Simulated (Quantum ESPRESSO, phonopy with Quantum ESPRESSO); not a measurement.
# BaO (Fm-3m): phonons against volume, part 6 of 8

Wanted: mode Grüneisen parameters of BaO and a free-energy fit over volumes.

Quantum ESPRESSO 7.5; DFT PBE, scalar-relativistic, plane waves, GBRV ultrasoft pseudopotentials.

So far. Step 5 (Zone-centre response): The Born charges sum to zero within 0.0014 e; the rest is removed before use. Acoustic frequencies in this log differ from zero by the error of the sum rule, which ph.x does not impose. Step 6 (A displaced supercell): At this level the gap is 2.14 eV on the k-mesh of the self-consistent run, which can miss the band edges.

The database entry behind the starting cell differs from later determinations by our own check (about 0.7 % short), so it need not match the best structure at ambient conditions.

### Step 8. Lattice dynamics at this volume, V/V0 1

This step: DFT PBE, scalar-relativistic, plane waves, GBRV ultrasoft pseudopotentials (phonopy with Quantum ESPRESSO 4.10.0 / 7.5).

Run time: 1.7 min. Hardware: 8 threads of Arm Neoverse V1, shared host.

This step gave:

```yaml
point_group: m-3m
highest_frequency: 384 cm⁻¹
debye_temperature_from_the_second_moment: 321 K
lowest_frequency_on_the_path: 0 cm⁻¹
zero_point_energy: 0.05628 eV/cell
gamma_frequencies: 0, 0, 0, 85.7, 85.7, 85.7 cm⁻¹ (negative: imaginary)
```

Phonopy, LO-TO term from ph.x's tensors. The phonon branches at the labelled points (cm⁻¹):

```csv
point,branch 1,branch 2,branch 3,branch 4,branch 5,branch 6
Γ,0,0,0,86,86,384
X,81,81,115,119,119,192
U,72,108,115,145,203,218
jump to K,72,108,115,145,203,218
Γ,0,0,0,86,86,384
L,57,57,157,204,204,369
W,88,108,108,188,190,190
X,81,81,115,119,119,192
```

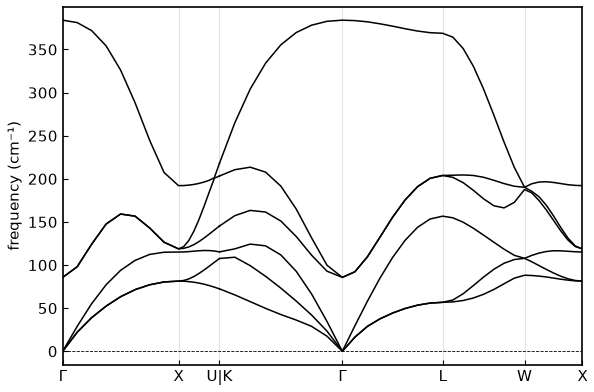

Phonon branches along the path.

Harmonic. Thermo, by row:

```
T (K)  F_vib (meV/atom)  S (J/mol-atom/K)  C_V (J/mol-atom/K)
    0             28.14                 0                   0
   50             27.31             5.112                9.27
  100             22.24              14.3               17.08
  150             12.77             21.96               20.52
  200             -0.26             28.12               22.18
  250            -16.19             33.18               23.08
  300            -34.51             37.44               23.61
  350            -54.88              41.1               23.94
  400            -77.03             44.31               24.17
  450            -100.8             47.17               24.32
  500            -125.9             49.74               24.44
  550            -152.3             52.07               24.52
  600            -179.8             54.21               24.59
  650            -208.4             56.18               24.64
  700              -238             58.01               24.68
  750            -268.5             59.71               24.71
  800            -299.9             61.31               24.74
  850              -332             62.81               24.76
  900              -365             64.22               24.78
  950            -398.6             65.56                24.8
 1000            -432.9             66.84               24.81
```

The modes has structure finer than the step of the table below, so its rows give means over 20 cm⁻¹, whole bins alone (the curve runs from -10 to 405 cm⁻¹). Peaks (cm⁻¹: height): Ba 68.3: 0.0438, 117.9: 0.0388; O 164.9: 0.0405, 201.5: 0.0320, 334.6: 0.00857.

Phonopy on the run's constants, 17x17x17 mesh, Gaussian sigma 3.0 cm⁻¹. Modes against wavenumber; means over each step; values in 1/cm⁻¹/cell:

```csv
wavenumber (cm⁻¹),Ba,O
0,3.4e-5,4.4e-6
20,0.00120,5.9e-5
40,0.0105,9.4e-5
60,0.0377,1.5e-4
80,0.0376,3.1e-4
100,0.0203,0.00141
120,0.0283,0.00501
140,0.0101,0.0109
160,0.00141,0.0335
180,3.1e-4,0.0242
200,8.1e-4,0.0275
220,1.8e-4,0.00513
240,1.2e-4,0.00352
260,1.3e-4,0.00415
280,1.3e-4,0.00489
300,1.5e-4,0.00519
320,1.9e-4,0.00575
340,2.5e-4,0.00697
360,3.6e-4,0.00795
380,2.7e-4,0.00333
```

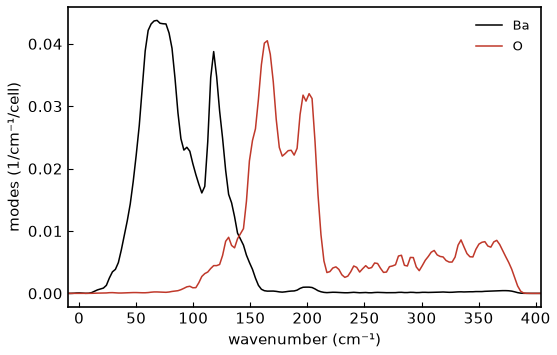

Modes, plotted against wavenumber.

No LO-TO term. Modes at Γ, with each element's share of the kinetic energy:

| mode | frequency (cm⁻¹) | symmetry | Ba % | O % |
| --- | --- | --- | --- | --- |
| 1 | 0.0 | T1u | 90 | 10 |
| 2 | 0.0 | T1u | 90 | 10 |
| 3 | 0.0 | T1u | 90 | 10 |
| 4 | 85.7 | T1u | 10 | 90 |
| 5 | 85.7 | T1u | 10 | 90 |
| 6 | 85.7 | T1u | 10 | 90 |

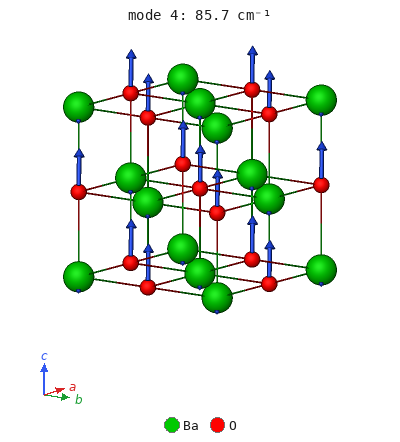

Displacement patterns of mode 4 at Γ; arrows are exaggerated. Some periodic images of atoms are drawn too.

No mode is imaginary beyond numerical noise along the path.

The time given is that of the 2 pw.x runs on displaced cells behind this step.

### Step 9. Self-consistent run, V/V0 1.015

A tight ground state at this cell gives the energy of this member; its pressure is the stress at this cutoff, which can carry an offset from the finite basis.

This step: DFT PBE, scalar-relativistic, plane waves, GBRV ultrasoft pseudopotentials (Quantum ESPRESSO 7.5).

System of this step: BaO. Symmetry: Fm-3m, No. 225, cubic system. The conventional cell has a = 5.622 Å, b = 5.622 Å, c = 5.622 Å, α = 90.00°, β = 90.00°, γ = 90.00°. Nearest to Ba lie 6 O at 2.81 Å. O has 6 Ba at 2.81 Å nearest. Farther neighbours and most contacts between anions are not listed.

File scf.in:

```
&control
   calculation = 'scf'
   prefix = 'x'
   outdir = './tmp'
   pseudo_dir = './pseudo'
   tprnfor = .true.
   tstress = .true.
/
&system
   ibrav = 0
   nat = 2
   ntyp = 2
   ecutwfc = 45.0
   ecutrho = 270.0
   occupations = 'fixed'
   nbnd = 10
/
&electrons
   conv_thr = 1.0d-12
   mixing_beta = 0.7
   electron_maxstep = 100
/
ATOMIC_SPECIES
 Ba    137.3270  Ba.upf
 O      15.9990  O.upf
CELL_PARAMETERS angstrom
     0.000000000    2.810982900    2.810982900
     2.810982900    0.000000000    2.810982900
     2.810982900    2.810982900    0.000000000
ATOMIC_POSITIONS crystal
 Ba     0.000000000   0.000000000   0.000000000
 O      0.500000000   0.500000000   0.500000000
K_POINTS automatic
 8 8 8 0 0 0
```

On the command line:

```bash
OMP_NUM_THREADS=1 mpirun -n 8 pw.x -nk 8 -in scf.in > scf.out
```

The program printed:

```text
[banner, memory and clock lines left out]
Program PWSCF v.7.5

     Message from routine setup:
     using ibrav=0 with symmetry is DISCOURAGED, use correct ibrav instead

     G-vector sticks info

     bravais-lattice index     =            0
     lattice parameter (alat)  =       7.5123  a.u.
     unit-cell volume          =     299.7790 (a.u.)^3
     number of atoms/cell      =            2
     number of atomic types    =            2
     number of electrons       =        16.00
[...]
Total force =     0.000000     Total SCF correction =     0.000000

     Computing stress (Cartesian axis) and pressure

     negative rho (up, down):  8.642E-02 0.000E+00
          total   stress  (Ry/bohr**3)                   (kbar)     P=      -10.06
  -0.00006839   0.00000000   0.00000000          -10.06        0.00        0.00
   0.00000000  -0.00006839   0.00000000            0.00      -10.06        0.00
   0.00000000   0.00000000  -0.00006839            0.00        0.00      -10.06

     XML data file, charge density, pseudopotentials, collected wavefunctions
[key lines of the parts left out:]
!    total energy              =    -102.80036409 Ry
convergence has been achieved in  22 iterations
```

Wall time 5.4 s (8 MPI ranks).

At this level the gap is 2.18 eV on the k-mesh of the self-consistent run, which can miss the band edges.

### Step 10. Born charges and dielectric tensor

In a polar crystal the Born charges and ε∞ give the long-range dipole term that a finite supercell misses. They are those of this k-mesh and were not tested on a denser one; where the gap is small they converge slowly, and the LO modes with them.

File ph.in:

```
phonons
&inputph
   prefix = 'x'
   outdir = './tmp'
   fildyn = 'x.dyn'
   tr2_ph = 1.0d-18
   epsil = .true.
/
0.000000000 0.000000000 0.000000000
```

scf.in is that of step 9.

On the command line:

```bash
OMP_NUM_THREADS=1 mpirun -n 8 ph.x -nk 8 -in ph.in > ph.out
```

The program printed:

```text
[banner, memory and clock lines left out]
Program PHONON v.7.5

     ./tmp/x.save/

     IMPORTANT: XC functional enforced from input :
     Exchange-correlation= PBE
                           (   1   4   3   4   0   0   0)
     Any further DFT definition will be discarded
     Please, verify this is what you really want

     G-vector sticks info

     Check: negative core charge=   -0.000002

     negative rho (up, down):  8.642E-02 0.000E+00
     Reading collected, re-writing distributed wavefunctions in ./tmp/

     Number and degeneracy of irreps per q-point
[...]
freq (    1) =      -0.038790 [THz] =      -1.293891 [cm-1]
     freq (    2) =      -0.038790 [THz] =      -1.293891 [cm-1]
     freq (    3) =      -0.038790 [THz] =      -1.293891 [cm-1]
     freq (    4) =       2.248704 [THz] =      75.008686 [cm-1]
     freq (    5) =       2.248704 [THz] =      75.008686 [cm-1]
     freq (    6) =       2.248704 [THz] =      75.008686 [cm-1]
 **************************************************************************

     Mode symmetry, O_h (m-3m)  point group:

     freq (   1-   3) =         -1.3  [cm-1]   --> T_1u G_15  G_4- I
     freq (   4-   6) =         75.0  [cm-1]   --> T_1u G_15  G_4- I
```

Run time: 55 s. Hardware: 8 MPI ranks.

ε∞:

```
4.18 0.00 0.00
0.00 4.18 0.00
0.00 0.00 4.18
```

The Born charges sum to zero within 0.0014 e; the rest is removed before use. Acoustic frequencies in this log differ from zero by the error of the sum rule, which ph.x does not impose.

### Step 11. Forces on a displaced cell

One atom (for the harmonic constants) or a pair of atoms (for the cubic ones) is moved by a few hundredths of an ångström; the forces on all atoms give a column of force constants. The threshold is tight because the forces are small.

System of this step: BaO. It takes space group Imm2 (No. 44, orthorhombic). The conventional cell has a = 7.951 Å, b = 11.244 Å, c = 7.951 Å, α = 90.00°, β = 90.00°, γ = 90.00°. Ba has 6 O at 2.80 to 2.83 Å nearest. Nearest to Ba lie 6 O at 2.81 Å. Nearest to O lie 6 Ba at 2.81 Å. Farther neighbours and most contacts between anions are not listed.

File disp-00001.in:

```
&control
   calculation = 'scf'
   prefix = 'x'
   outdir = './tmp'
   pseudo_dir = './pseudo'
   tprnfor = .true.
   disk_io = 'none'
/
&system
   ibrav = 0
   nat = 16
   ntyp = 2
   ecutwfc = 45.0
   ecutrho = 270.0
   occupations = 'fixed'
   nbnd = 66
/
&electrons
   conv_thr = 1.0d-11
   mixing_beta = 0.7
   electron_maxstep = 100
/
ATOMIC_SPECIES
 Ba    137.3270  Ba.upf
 O      15.9990  O.upf
CELL_PARAMETERS angstrom
     0.000000000    5.621965800    5.621965800
     5.621965800    0.000000000    5.621965800
     5.621965800    5.621965800    0.000000000
ATOMIC_POSITIONS crystal
 Ba     0.002515514   0.000000000   0.000000000
 Ba     0.500000000   0.000000000   0.000000000
 Ba     0.000000000   0.500000000   0.000000000
 Ba     0.500000000   0.500000000   0.000000000
 Ba     0.000000000   0.000000000   0.500000000
 Ba     0.500000000   0.000000000   0.500000000
 Ba     0.000000000   0.500000000   0.500000000
 Ba     0.500000000   0.500000000   0.500000000
 O      0.250000000   0.250000000   0.250000000
 O      0.750000000   0.250000000   0.250000000
 O      0.250000000   0.750000000   0.250000000
 O      0.750000000   0.750000000   0.250000000
 O      0.250000000   0.250000000   0.750000000
 O      0.750000000   0.250000000   0.750000000
 O      0.250000000   0.750000000   0.750000000
 O      0.750000000   0.750000000   0.750000000
K_POINTS automatic
 3 3 3 0 0 0
```

On the command line:

```bash
OMP_NUM_THREADS=1 mpirun -n 4 pw.x -nk 4 -in disp-00001.in > disp-00001.out
```

The program printed:

```text
[banner, memory and clock lines left out]
Program PWSCF v.7.5

     Message from routine setup:
     using ibrav=0 with symmetry is DISCOURAGED, use correct ibrav instead

     G-vector sticks info

     bravais-lattice index     =            0
     lattice parameter (alat)  =      15.0246  a.u.
     unit-cell volume          =    2398.2320 (a.u.)^3
     number of atoms/cell      =           16
     number of atomic types    =            2
     number of electrons       =       128.00
[...]
atom    1 type  1   force =     0.00000000   -0.00241110   -0.00241110
     atom    2 type  1   force =     0.00000000    0.00152447    0.00152447
     atom    3 type  1   force =     0.00096839   -0.00015888    0.00055588
[...]
atom   15 type  2   force =    -0.00000307    0.00014447    0.00014447
     atom   16 type  2   force =     0.00000391   -0.00008772   -0.00008772

     Total force =     0.004711     Total SCF correction =     0.000003
     Message from routine punch:
     Nothing written, as per user request (disk_io='none')
[key lines of the parts left out:]
!    total energy              =    -822.40281279 Ry
convergence has been achieved in  19 iterations
```

Run time: 2.4 min. Hardware: 4 MPI ranks; 9.7 min of CPU time.

### Step 12. Lattice dynamics at this volume, V/V0 1.015

This step: DFT PBE, scalar-relativistic, plane waves, GBRV ultrasoft pseudopotentials (phonopy with Quantum ESPRESSO 4.10.0 / 7.5).

Run time: 2.5 min. Hardware: 8 threads; 20 min of CPU time.

Phonopy, LO-TO term from ph.x's tensors. Phonon branches along the path, in cm⁻¹:

| point | branch 1 | branch 2 | branch 3 | branch 4 | branch 5 | branch 6 |
| --- | --- | --- | --- | --- | --- | --- |
| Γ | 0 | 0 | 0 | 75 | 75 | 378 |
| X | 79 | 79 | 107 | 114 | 114 | 194 |
| U | 71 | 105 | 110 | 139 | 202 | 214 |
| jump to K | 71 | 105 | 110 | 139 | 202 | 214 |
| Γ | 0 | 0 | 0 | 75 | 75 | 378 |
| L | 54 | 54 | 154 | 197 | 197 | 363 |
| W | 86 | 103 | 103 | 182 | 188 | 188 |
| X | 79 | 79 | 107 | 114 | 114 | 194 |

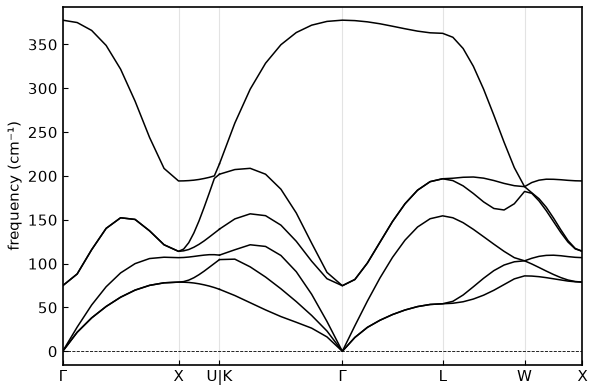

Phonon branches along the path.

No mode is imaginary beyond numerical noise along the path. The highest zone-centre mode (no LO–TO term) moved by -12.8 % for a volume change of +1.5 %.

The time given is that of the 2 pw.x runs on displaced cells behind this step.

### Step 13. Ground state at this cell, V/V0 0.985

A tight ground state at this cell gives the energy of this member; its pressure is the stress at this cutoff, which can carry an offset from the finite basis.

This step: DFT PBE, scalar-relativistic, plane waves, GBRV ultrasoft pseudopotentials (Quantum ESPRESSO 7.5).

System of this step: BaO. Symmetry: Fm-3m, No. 225, cubic system. Conventional cell: a = 5.566 Å, b = 5.566 Å, c = 5.566 Å, α = 90.00°, β = 90.00°, γ = 90.00°. Nearest to Ba lie 6 O at 2.78 Å. Nearest to O lie 6 Ba at 2.78 Å. Farther neighbours and most contacts between anions are not listed.

scf.in: that of step 10 with these lines changed.

```diff
@@ -26,5 +26,5 @@
 CELL_PARAMETERS angstrom
-     0.000000000    2.810982900    2.810982900
-     2.810982900    0.000000000    2.810982900
-     2.810982900    2.810982900    0.000000000
+     0.000000000    2.783011065    2.783011065
+     2.783011065    0.000000000    2.783011065
+     2.783011065    2.783011065    0.000000000
 ATOMIC_POSITIONS crystal
```

On the command line:

```bash
OMP_NUM_THREADS=1 mpirun -n 8 pw.x -nk 8 -in scf.in > scf.out
```

The program printed:

```text
[banner, memory and clock lines left out]
Program PWSCF v.7.5

     Message from routine setup:
     using ibrav=0 with symmetry is DISCOURAGED, use correct ibrav instead

     G-vector sticks info

     bravais-lattice index     =            0
     lattice parameter (alat)  =       7.4375  a.u.
     unit-cell volume          =     290.9185 (a.u.)^3
     number of atoms/cell      =            2
     number of atomic types    =            2
     number of electrons       =        16.00
[...]
Total force =     0.000000     Total SCF correction =     0.000000

     Computing stress (Cartesian axis) and pressure

     negative rho (up, down):  8.593E-02 0.000E+00
          total   stress  (Ry/bohr**3)                   (kbar)     P=       10.74
   0.00007298   0.00000000   0.00000000           10.74        0.00        0.00
   0.00000000   0.00007298  -0.00000000            0.00       10.74       -0.00
   0.00000000  -0.00000000   0.00007298            0.00       -0.00       10.74

     XML data file, charge density, pseudopotentials, collected wavefunctions
[key lines of the parts left out:]
!    total energy              =    -102.80032430 Ry
convergence has been achieved in  18 iterations
```

It took 3.9 s on 8 MPI ranks.

The run ends at a pressure of 1.07 GPa.

### Step 14. Born charges and dielectric tensor

In a polar crystal the Born charges and ε∞ give the long-range dipole term that a finite supercell misses. They are those of this k-mesh and were not tested on a denser one; where the gap is small they converge slowly, and the LO modes with them.

ph.in is that of step 10.

scf.in is that of step 13.

On the command line:

```bash
OMP_NUM_THREADS=1 mpirun -n 8 ph.x -nk 8 -in ph.in > ph.out
```

The program printed:

```text
[banner, memory and clock lines left out]
Program PHONON v.7.5

     ./tmp/x.save/

     IMPORTANT: XC functional enforced from input :
     Exchange-correlation= PBE
                           (   1   4   3   4   0   0   0)
     Any further DFT definition will be discarded
     Please, verify this is what you really want

     G-vector sticks info

     Check: negative core charge=   -0.000002

     negative rho (up, down):  8.593E-02 0.000E+00
     Reading collected, re-writing distributed wavefunctions in ./tmp/

     Number and degeneracy of irreps per q-point
[...]
freq (    1) =      -0.047080 [THz] =      -1.570431 [cm-1]
     freq (    2) =      -0.047080 [THz] =      -1.570431 [cm-1]
     freq (    3) =      -0.047080 [THz] =      -1.570431 [cm-1]
     freq (    4) =       2.883769 [THz] =      96.192189 [cm-1]
     freq (    5) =       2.883769 [THz] =      96.192189 [cm-1]
     freq (    6) =       2.883769 [THz] =      96.192189 [cm-1]
 **************************************************************************

     Mode symmetry, O_h (m-3m)  point group:

     freq (   1-   3) =         -1.6  [cm-1]   --> T_1u G_15  G_4- I
     freq (   4-   6) =         96.2  [cm-1]   --> T_1u G_15  G_4- I
```

The job ended after 41 s (8 MPI ranks).

ε∞:

```
4.20 0.00 0.00
0.00 4.20 0.00
0.00 0.00 4.20
```

The Born charges sum to zero within 0.0014 e; the rest is removed before use. Acoustic frequencies in this log differ from zero by the error of the sum rule, which ph.x does not impose.

### Step 15. Forces on a displaced cell

One atom (for the harmonic constants) or a pair of atoms (for the cubic ones) is moved by a few hundredths of an ångström; the forces on all atoms give a column of force constants. The threshold is tight because the forces are small.

System of this step: BaO. It takes space group Imm2 (No. 44, orthorhombic). The conventional cell has a = 7.872 Å, b = 11.132 Å, c = 7.872 Å, α = 90.00°, β = 90.00°, γ = 90.00°. Nearest to Ba lie 6 O at 2.77 to 2.80 Å. Ba has 6 O at 2.78 Å nearest. Nearest to Ba lie 6 O at 2.78 Å. Nearest to O lie 6 Ba at 2.78 Å. Farther neighbours and most contacts between anions are not listed.

disp-00001.in: that of step 11 with these lines changed.

```diff
@@ -26,7 +26,7 @@
 CELL_PARAMETERS angstrom
-     0.000000000    5.621965800    5.621965800
-     5.621965800    0.000000000    5.621965800
-     5.621965800    5.621965800    0.000000000
+     0.000000000    5.566022130    5.566022130
+     5.566022130    0.000000000    5.566022130
+     5.566022130    5.566022130    0.000000000
 ATOMIC_POSITIONS crystal
- Ba     0.002515514   0.000000000   0.000000000
+ Ba     0.002540798   0.000000000   0.000000000
  Ba     0.500000000   0.000000000   0.000000000
```

On the command line:

```bash
OMP_NUM_THREADS=1 mpirun -n 4 pw.x -nk 4 -in disp-00001.in > disp-00001.out
```

The program printed:

```text
[banner, memory and clock lines left out]
Program PWSCF v.7.5

     Message from routine setup:
     using ibrav=0 with symmetry is DISCOURAGED, use correct ibrav instead

     G-vector sticks info

     bravais-lattice index     =            0
     lattice parameter (alat)  =      14.8751  a.u.
     unit-cell volume          =    2327.3483 (a.u.)^3
     number of atoms/cell      =           16
     number of atomic types    =            2
     number of electrons       =       128.00
[...]
atom    1 type  1   force =    -0.00000000   -0.00264179   -0.00264179
     atom    2 type  1   force =    -0.00000000    0.00159761    0.00159761
     atom    3 type  1   force =     0.00100727   -0.00016807    0.00059014
[...]
atom   15 type  2   force =    -0.00000264    0.00011810    0.00011810
     atom   16 type  2   force =     0.00000426   -0.00009117   -0.00009117

     Total force =     0.005037     Total SCF correction =     0.000001
     Message from routine punch:
     Nothing written, as per user request (disk_io='none')
[key lines of the parts left out:]
!    total energy              =    -822.40250746 Ry
convergence has been achieved in  19 iterations
```

Elapsed: 1.9 min, on 4 MPI ranks; 7.6 min of CPU time.

### Step 16. Lattice dynamics at this volume, V/V0 0.985

This step: DFT PBE, scalar-relativistic, plane waves, GBRV ultrasoft pseudopotentials (phonopy with Quantum ESPRESSO 4.10.0 / 7.5).

The job ended after 2 min (8 threads).

Phonopy, LO-TO term from ph.x's tensors. Phonon branches along the path, in cm⁻¹:

```csv
point,branch 1,branch 2,branch 3,branch 4,branch 5,branch 6
Γ,0,0,0,96,96,391
X,82,82,123,125,125,190
U,74,110,120,152,205,223
jump to K,74,110,120,152,205,223
Γ,0,0,0,96,96,391
L,59,59,159,211,211,375
W,90,112,112,193,193,193
X,82,82,123,125,125,190
```

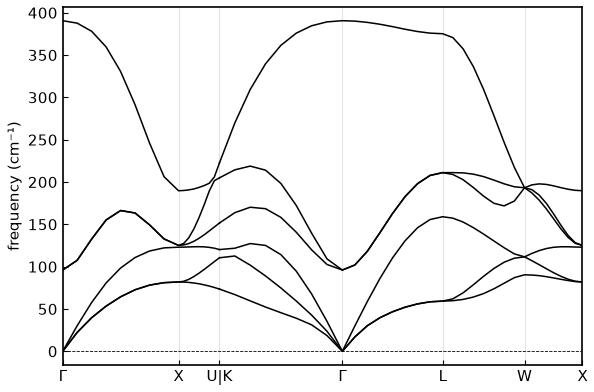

Phonon branches along the path.

No mode is imaginary beyond numerical noise along the path. The highest zone-centre mode (no LO–TO term) moved by +12.0 % for a volume change of -1.5 %.

The time given is that of the 2 pw.x runs on displaced cells behind this step.

(Part 6 of 8 ends here.)

[Logs are printed without paths, hosts, clocks, repeated set-up lines and the standing remarks that a program may print on its own settings, such as how far it seeks lower states.]

[Hosts, paths, dates, database ids (printed as entryN), source tags and the programs' standing remarks are cut or masked in the printed files.]

[A step with changed settings may run another functional than the one named; its input shows which.]

[Of the runs on displaced cells, only some may be shown.]
